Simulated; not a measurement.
# The crystal structure of Ta₂O₅

Ta₂O₅ (space group C2/m, No. 12), a = 8.564 Å, b = 6.699 Å, c = 5.830 Å and β = 131.4°. This is the relaxed structure, by PBEsol.

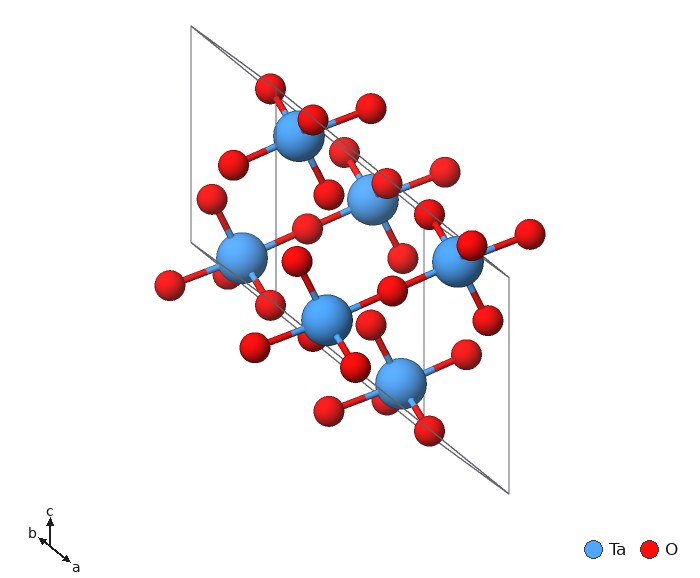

Thin lines mark the conventional cell. Atoms beyond the cell are drawn where they complete the neighbours of those inside.

Around each Ta lie five O, at the corners of a distorted trigonal bipyramid, four at 1.85–1.91 Å and one at 2.07 Å. The TaO₅ trigonal bipyramids share edges and corners with one another. Each O is bound to two Ta. Taken together, the bonds run through the whole crystal in three dimensions.

With 2 formula units in a cell of 251.0 Å³ the density is 5.85 g/cm³.

The run (cell relaxation, PBEsol, Ta2O5, 7 atoms, k-mesh 4×4×4, cutoff 600 eV) took 9.5 s on 4 threads of Arm Neoverse V1, shared host.
